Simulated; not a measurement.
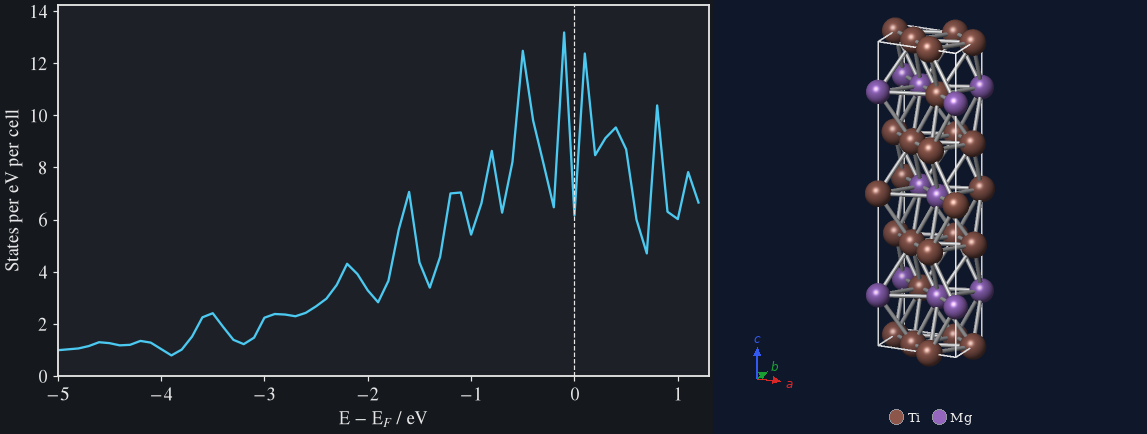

Density of states, beside the structure. Energies are counted from the Fermi level.

System: MgTi₂, space group R32, 6 atoms in the primitive cell.

```cif
data_structure
_symmetry_space_group_name_H-M 'R32:H'
_symmetry_Int_Tables_number 155
_cell_length_a 5.1335
_cell_length_b 5.1335
_cell_length_c 14.6518
_cell_angle_alpha 90.000
_cell_angle_beta 90.000
_cell_angle_gamma 120.000
_cell_volume 334.38
loop_
_atom_site_label
_atom_site_type_symbol
_atom_site_symmetry_multiplicity
_atom_site_Wyckoff_symbol
_atom_site_fract_x
_atom_site_fract_y
_atom_site_fract_z
_atom_site_occupancy
Ti1 Ti 9 d 0.00000 0.65936 0.00000 1
Ti2 Ti 3 b 0.66667 0.33333 0.83333 1
Mg1 Mg 6 c 0.00000 0.00000 0.83477 1
```

Level of theory: revPBE, built-in PAW, non-collinear spin, antiferromagnetic start, no spin-orbit coupling, 5×5×5 k mesh in the self-consistent step, 420 eV cutoff, tetrahedron occupations.

Q: What is the density of states at the Fermi level?

A: It is a metal. The density of states is about 9.8 per eV and cell at the Fermi level (mean within 0.1 eV) and changes fast nearby: within 0.3 eV it runs from 6.2 to 13 per eV and cell.

The density of states comes from the program's own step for it, whose mesh and broadening can differ from those of the self-consistent step. The magnetic state is the one that this start led to; another may lie lower. The run is magnetic, so time reversal doesn't pair the spinor levels. The PAW data sets were made with another functional. The k mesh is thin for a metal, so its Fermi level is uncertain by some hundredths of an eV. The cell comes from a database of computed structures, and whether it is the stable form of this composition wasn't checked. The k mesh is thin for a density of states, so fine features aren't converged.

Run time: a run of the calculation behind this (6 atoms in its input) took 7.5 min of wall time on one thread of Intel Xeon at 2.3 GHz, with a peak memory of 1.4 GiB. The command was `dft run input.yaml --threads 1 --pin off --max-ram 3584MiB --backend cpu --events-out ev --progress --plain --runs-dir out`. The host was shared, and the program was a development build.
